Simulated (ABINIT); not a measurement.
Phonon calculation, with input and output: TiTe₂ (part 1 of 2)

TiTe₂ (P-3m1, 3 atoms in the cell), computed with Kohn-Sham DFT of a periodic cell, PBE, JTH PAW PBE v2.0, no spin polarisation (ABINIT 10.8.3).

The structure derives from an entry of the Crystallography Open Database.

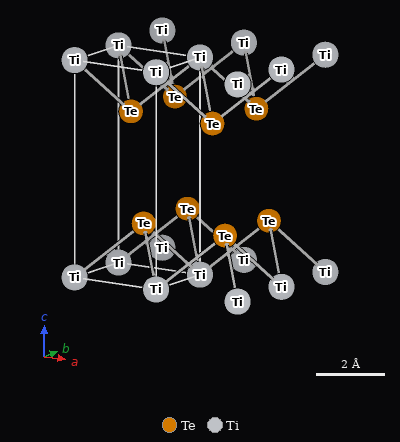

Fig. 1: The input geometry (ball-and-stick view of the cell of the calculation, repeated 2 × 2 × 1, seen slightly off an axis). An atom can appear more than once, as a periodic image. Near neighbours in the periodic cell (some may lie outside the picture): Te has 3 Ti at 2.77 Å; Ti has 6 Te at 2.77 Å.

**Input file**
```
# Datasets
ndtset 2

# Pseudopotentials
pp_dirpath "./"
pseudos "Te.GGA_PBE-JTH.xml, Ti.GGA_PBE-JTH.xml"

# Structure
acell 7.1374955727 7.1374955727 12.2794403578
rprim
     1.0000000000     0.0000000000     0.0000000000
    -0.5000000000     0.8660254038     0.0000000000
     0.0000000000     0.0000000000     1.0000000000
ntypat 2
znucl 52 22
natom 3
typat 1 1 2
xred
            1/3            2/3   0.7372000000
            2/3            1/3   0.2628000000
            0.0            0.0            0.0

# Plane-wave basis
ecut 13.0
pawecutdg 26.0
pawxcdev 0

# k points
ngkpt 6 6 4
nshiftk 1
shiftk 0.0 0.0 0.5

# Exchange and correlation
ixc 11

# Bands and occupations
nband 20
occopt 3
tsmear 0.00183747

# SCF cycle
nstep 80

# Output
prteig 0
prtebands 0
prtwf 0
prtden 0
prtpot 0

# Dataset 1: ground state
kptopt1 1
tolvrs1 1.0e-11
prtwf1 1
tolwfr1 1.0e-14
nbdbuf1 4
nline1 6

# Dataset 2: response at q = 0 to atomic displacements
rfphon2 1
rfatpol2 1 3
rfdir2 1 1 1
getwfk2 1
kptopt2 2
nqpt2 1
qpt2 0.0 0.0 0.0
tolvrs2 1.0e-8
```

**File mrgddb.in**
```
merged_DDB
TiTe2
2
runo_DS1_DDB
runo_DS2_DDB
```

**File anaddb.abi**
```
ddb_filepath "merged_DDB"
output_file "anaddb.abo"
outdata_prefix "ana"
asr 2
chneut 0
dipdip 0
dieflag 0
enunit 0
eivec 1
nph1l 1
qph1l 0.0 0.0 0.0 1.0
```

Hardware: 1 thread of Arm Neoverse V1, 24 GiB of memory available, shared host.

Command:
```bash
abinit run.abi > log 2>&1
mrgddb < mrgddb.in > mrgddb.log 2>&1
anaddb anaddb.abi > anaddb.log 2>&1
```

**The program's output**
```
.Version 10.8.3 of ABINIT
 DATASET    1 : space group P-3 m 1 (#164); Bravais hP (primitive hexag.)
================================================================================
 Values of the parameters that define the memory need for DATASET  1.
     intxc =       0    ionmov =       0      iscf =      17    lmnmax =      18
     lnmax =       6     mgfft =      40  mpssoang =       3    mqgrid =    3001
     natom =       3  nloc_mem =       2    nspden =       1   nspinor =       1
    nsppol =       1      nsym =      12    n1xccc =       1    ntypat =       2
    occopt =       3   xclevel =       2
       mpw =        1220          nfft =       23040          nkpt =          20
 PAW method is used; the additional fine FFT grid is defined by:
   mgfftf=        60    nfftf =     77760
================================================================================
================================================================================

 DATASET    2 : space group P-3 m 1 (#164); Bravais hP (primitive hexag.)
================================================================================
 Values of the parameters that define the memory need for DATASET  2 (RF).
     intxc =       0      iscf =       7    lmnmax =      18     lnmax =       6
     mgfft =      40  mpssoang =       3    mqgrid =    3001     natom =       3
  nloc_mem =       2    nspden =       1   nspinor =       1    nsppol =       1
      nsym =      12    n1xccc =       1    ntypat =       2    occopt =       3
   xclevel =       2
      nfft =       23040          nkpt =          72
================================================================================
================================================================================

--------------------------------------------------------------------------------
------------- Echo of variables that govern the present computation ------------
--------------------------------------------------------------------------------
 -outvars: echo values of preprocessed input variables --------
            acell      7.1374955727E+00  7.1374955727E+00  1.2279440358E+01 Bohr
              amu      1.27600000E+02  4.78800000E+01
             ecut      1.30000000E+01 Hartree
           getwfk1          0
           getwfk2          1
             iscf1         17
             iscf2          7
              ixc          11
           jdtset        1    2
                       outvar_i_n : Printing only first  50 k-points.
           kptopt1          1
           kptopt2          2
         kptrlatt        6    0    0      0    6    0      0    0    4
          kptrlen      4.28249734E+01
            natom           3
            nband1         20
            nband2         20
           nbdbuf1          4
           nbdbuf2          2
           ndtset           2
            ngfft          24      24      40
          ngfftdg          36      36      60
             nkpt1         20
             nkpt2         72
            nline1          6
            nline2          4
             nqpt1          0
             nqpt2          1
            nstep          80
             nsym          12
           ntypat           2
                       prtocc : prtvol=0, do not print more k-points.
           occopt           3
        optdriver1          0
        optdriver2          1
        pawecutdg      2.60000000E+01 Hartree
         pawxcdev           0
           prtden           0
        prtebands           0
           prteig           0
            prtwf1          1
            prtwf2          0
           rfphon1          0
           rfphon2          1
            rprim      1.0000000000E+00  0.0000000000E+00  0.0000000000E+00
                      -5.0000000000E-01  8.6602540380E-01  0.0000000000E+00
                       0.0000000000E+00  0.0000000000E+00  1.0000000000E+00
           shiftk      0.00000000E+00  0.00000000E+00  5.00000000E-01
          spgroup         164
           tolvrs1     1.00000000E-11
           tolvrs2     1.00000000E-08
           tolwfr1     1.00000000E-14
           tolwfr2     0.00000000E+00
           tsmear      1.83747000E-03 Hartree
            typat      1  1  2
           useylm           1
                       outvars : Printing only first  50 k-points.
           xangst      5.9117966234E-17  2.1806519653E+00  4.7903255967E+00
                       1.8884999987E+00  1.0903259826E+00  1.7076743988E+00
                       0.0000000000E+00  0.0000000000E+00  0.0000000000E+00
            xcart      1.1171676530E-16  4.1208349903E+00  9.0524034318E+00
                       3.5687477863E+00  2.0604174952E+00  3.2270369260E+00
                       0.0000000000E+00  0.0000000000E+00  0.0000000000E+00
             xred      3.3333333333E-01  6.6666666667E-01  7.3720000000E-01
                       6.6666666667E-01  3.3333333333E-01  2.6280000000E-01
                       0.0000000000E+00  0.0000000000E+00  0.0000000000E+00
            znucl       52.00000   22.00000

================================================================================

 chkinp: Checking input parameters for consistency, jdtset=   1.

 chkinp: Checking input parameters for consistency, jdtset=   2.

================================================================================
== DATASET  1 ==================================================================

--- !DatasetInfo
iteration_state: {dtset: 1, }
dimensions: {natom: 3, nkpt: 20, mband: 20, nsppol: 1, nspinor: 1, nspden: 1, mpw: 1220, }
cutoff_energies: {ecut:  13.0, pawecutdg:  26.0, }
electrons: {nelect:   2.40000000E+01, charge:   0.00000000E+00, occopt:   3.00000000E+00, tsmear:   1.83747000E-03, }
meta: {optdriver: 0, ionmov: 0, optcell: 0, iscf: 17, paral_kgb: 0, }
...

 Exchange-correlation functional for the present dataset will be:
  GGA: Perdew-Burke-Ernzerhof functional - ixc=11
  J.P.Perdew, K.Burke, M.Ernzerhof, PRL 77, 3865 (1996)

 Real(R)+Recip(G) space primitive vectors, cartesian coordinates (Bohr,Bohr^-1):
 R(1)=  7.1374956  0.0000000  0.0000000  G(1)=  0.1401052  0.0808898  0.0000000
 R(2)= -3.5687478  6.1812525  0.0000000  G(2)=  0.0000000  0.1617795  0.0000000
 R(3)=  0.0000000  0.0000000 12.2794404  G(3)=  0.0000000  0.0000000  0.0814369
 Unit cell volume ucvol=  5.4175248E+02 bohr^3
 Angles (23,13,12)=  9.00000000E+01  9.00000000E+01  1.20000000E+02 degrees

 Coarse grid specifications (used for wave-functions):

 getcut: wavevector=  0.0000  0.0000  0.0000  ngfft=  24  24  40
         ecut(hartree)=     13.000   => boxcut(ratio)=   2.00699

 Fine grid specifications (used for densities):

 getcut: wavevector=  0.0000  0.0000  0.0000  ngfft=  36  36  60
         ecut(hartree)=     26.000   => boxcut(ratio)=   2.12873

--- Pseudopotential description ------------------------------------------------
- pspini: atom type   1  psp file is ./Te.GGA_PBE-JTH.xml
 Pseudopotential format is: paw10
 basis_size (lnmax)=  4 (lmn_size=  8), orbitals=   0   0   1   1
 Spheres core radius: rc_sph= 2.31107438
 Shapefunction is SIN type: shapef(r)=[sin(pi*r/rshp)/(pi*r/rshp)]**2
 Radius for shape functions =  2.10488624
 Compensation charge density is not taken into account in XC energy/potential

- pspini: atom type   2  psp file is ./Ti.GGA_PBE-JTH.xml
 Pseudopotential format is: paw10
 basis_size (lnmax)=  6 (lmn_size= 18), orbitals=   0   0   1   1   2   2
 Spheres core radius: rc_sph= 2.30802695
 Shapefunction is BESSEL type: shapef(r,l)=aa(1,l)*jl(q(1,l)*r)+aa(2,l)*jl(q(2,l)*r)
 Radius for shape functions =  2.01037111
 Compensation charge density is not taken into account in XC energy/potential

   5.89978734E+03                                ecore*ucvol(ha*bohr**3)
--------------------------------------------------------------------------------

================================================================================

--- !BeginCycle
iteration_state: {dtset: 1, }
solver: {iscf: 17, nstep: 80, nline: 6, wfoptalg: 10, }
tolerances: {tolwfr: 1.00E-14, tolvrs: 1.00E-11, }
...

     iter   Etot(hartree)      deltaE(h)  residm     nres2
 ETOT  1  -74.102144399111    -7.410E+01 1.169E+00 1.022E+01
 ETOT  2  -75.452253141855    -1.350E+00 7.898E-04 3.352E+01
 ETOT  3  -75.382026342745     7.023E-02 2.511E-02 3.755E+00
 ETOT  4  -75.376901229761     5.125E-03 3.206E-04 2.007E+00
 ETOT  5  -75.368461990096     8.439E-03 1.030E-03 1.340E-01
 ETOT  6  -75.368623872010    -1.619E-04 1.431E-05 2.381E-02
 ETOT  7  -75.368546131177     7.774E-05 7.517E-06 9.518E-04
 ETOT  8  -75.368557705271    -1.157E-05 1.468E-06 1.703E-03
 ETOT  9  -75.368552983453     4.722E-06 3.417E-07 7.325E-05
 ETOT 10  -75.368552908429     7.502E-08 1.242E-08 1.318E-05
 ETOT 11  -75.368552978307    -6.988E-08 1.199E-08 6.260E-06
 ETOT 12  -75.368552958170     2.014E-08 2.319E-09 3.846E-08
 ETOT 13  -75.368552959675    -1.505E-09 2.085E-11 1.058E-08
 ETOT 14  -75.368552959783    -1.076E-10 2.241E-12 6.871E-10
 ETOT 15  -75.368552959797    -1.411E-11 1.114E-13 3.297E-10
 ETOT 16  -75.368552959796     1.364E-12 7.547E-14 7.861E-12
 ETOT 17  -75.368552959796     2.558E-13 9.948E-15 2.903E-12

 At SCF step   17  max residual=  9.95E-15 < tolwfr=  1.00E-14 AND nres2   =  2.90E-12 < tolvrs=  1.00E-11 =>converged.

 Cartesian components of stress tensor (hartree/bohr^3)
  sigma(1 1)= -3.50427554E-05  sigma(3 2)=  0.00000000E+00
  sigma(2 2)= -3.50427562E-05  sigma(3 1)=  0.00000000E+00
  sigma(3 3)= -5.04398561E-05  sigma(2 1)=  0.00000000E+00

--- !ResultsGS
iteration_state: {dtset: 1, }
comment   : Summary of ground state results
lattice_vectors:
- [  7.1374956,   0.0000000,   0.0000000, ]
- [ -3.5687478,   6.1812525,   0.0000000, ]
- [  0.0000000,   0.0000000,  12.2794404, ]
lattice_lengths: [   7.13750,    7.13750,   12.27944, ]
lattice_angles: [ 90.000,  90.000, 120.000, ] # degrees, (23, 13, 12)
lattice_volume:   5.4175248E+02
convergence: {deltae:  2.558E-13, res2:  2.903E-12, residm:  9.948E-15, diffor: null, }
etotal    :  -7.53685530E+01
entropy   :   0.00000000E+00
fermie    :  -1.60758656E-01
cartesian_stress_tensor: # hartree/bohr^3
- [ -3.50427554E-05,   0.00000000E+00,   0.00000000E+00, ]
- [  0.00000000E+00,  -3.50427562E-05,   0.00000000E+00, ]
- [  0.00000000E+00,   0.00000000E+00,  -5.04398561E-05, ]
pressure_GPa:   1.1820E+00
xred      :
- [  3.3333E-01,   6.6667E-01,   7.3720E-01, Te]
- [  6.6667E-01,   3.3333E-01,   2.6280E-01, Te]
- [  0.0000E+00,   0.0000E+00,   0.0000E+00, Ti]
cartesian_forces: # hartree/bohr
- [  3.01802804E-28,  -9.67259218E-45,  -1.49156965E-04, ]
- [ -3.01802804E-28,   9.67259218E-45,   1.49156965E-04, ]
- [ -0.00000000E+00,  -0.00000000E+00,  -0.00000000E+00, ]
force_length_stats: {min:   0.00000000E+00, max:   1.49156965E-04, mean:   9.94379769E-05, }
...

 Integrated electronic density in atomic spheres:
 ------------------------------------------------
 Atom  Sphere_radius  Integrated_density
    1        2.31107          3.15802217
    2        2.31107          3.15802217
    3        2.30803         10.09869452

================================================================================

 ----iterations are completed or convergence reached----

 Mean square residual over all n,k,spin=   38.847E-16; max=  99.478E-16
 reduced coordinates (array xred) for    3 atoms
       0.333333333333      0.666666666667      0.737200000000
       0.666666666667      0.333333333333      0.262800000000
       0.000000000000      0.000000000000      0.000000000000
 rms dE/dt=  8.6341E-04; max dE/dt=  1.8316E-03; dE/dt below (all hartree)
    1      -0.000000000000      0.000000000000      0.001831564060
    2       0.000000000000     -0.000000000000     -0.001831564060
    3       0.000000000000      0.000000000000      0.000000000000

 cartesian coordinates (angstrom) at end:
    1      0.00000000000000     2.18065196528550     4.79032559674307
    2      1.88849999871577     1.09032598264275     1.70767439883896
    3      0.00000000000000     0.00000000000000     0.00000000000000

 cartesian forces (hartree/bohr) at end:
    1      0.00000000000000    -0.00000000000000    -0.00014915696534
    2     -0.00000000000000     0.00000000000000     0.00014915696534
    3     -0.00000000000000    -0.00000000000000    -0.00000000000000
 frms,max,avg= 7.0313268E-05 1.4915697E-04   0.000E+00  0.000E+00  0.000E+00 h/b

 cartesian forces (eV/Angstrom) at end:
    1      0.00000000000000    -0.00000000000000    -0.00766995954124
    2     -0.00000000000000     0.00000000000000     0.00766995954124
    3     -0.00000000000000    -0.00000000000000    -0.00000000000000
 frms,max,avg= 3.6156536E-03 7.6699595E-03   0.000E+00  0.000E+00  0.000E+00 e/A
 length scales=  7.137495572700  7.137495572700 12.279440357800 bohr
              =  3.776999997432  3.776999997432  6.497999995582 angstroms
 Fermi (or HOMO) energy (hartree) =  -0.16076   Average Vxc (hartree)=  -0.36054
 Eigenvalues (hartree) for nkpt=  20  k points:
 kpt#   1, nband= 20, wtk=  0.01389, kpt=  0.0000  0.0000  0.1250 (reduced coord)
  -2.27144   -1.39878   -1.39878   -1.39768   -0.61333   -0.56259   -0.34467   -0.22004
  -0.22004   -0.16506   -0.14387   -0.14387   -0.12881   -0.12145   -0.12145   -0.04416
  -0.04416    0.03293    0.07001    0.13388
      occupation numbers for kpt#   1
   2.00000    2.00000    2.00000    2.00000    2.00000    2.00000    2.00000    2.00000
   2.00000    1.82477    0.00020    0.00020    0.00000    0.00000    0.00000    0.00000
   0.00000    0.00000    0.00000    0.00000
 prteigrs : prtvol=0 or 1, do not print more k-points.

--- !EnergyTerms
iteration_state     : {dtset: 1, }
comment             : Components of total free energy in Hartree
kinetic             :  1.26122693850191E+01
hartree             :  2.34606020447014E+01
xc                  : -1.13865448748098E+01
Ewald energy        : -4.64522503741709E+01
psp_core            :  1.08901897806055E+01
local_psp           : -6.16828208636680E+01
PAW spherical_terms : -2.80947895335557E+00
internal            : -7.53680338556782E+01
'-kT*entropy'       : -5.19345012491518E-04
total_energy        : -7.53685532006907E+01
total_energy_eV     : -2.05088281194476E+03
...
```
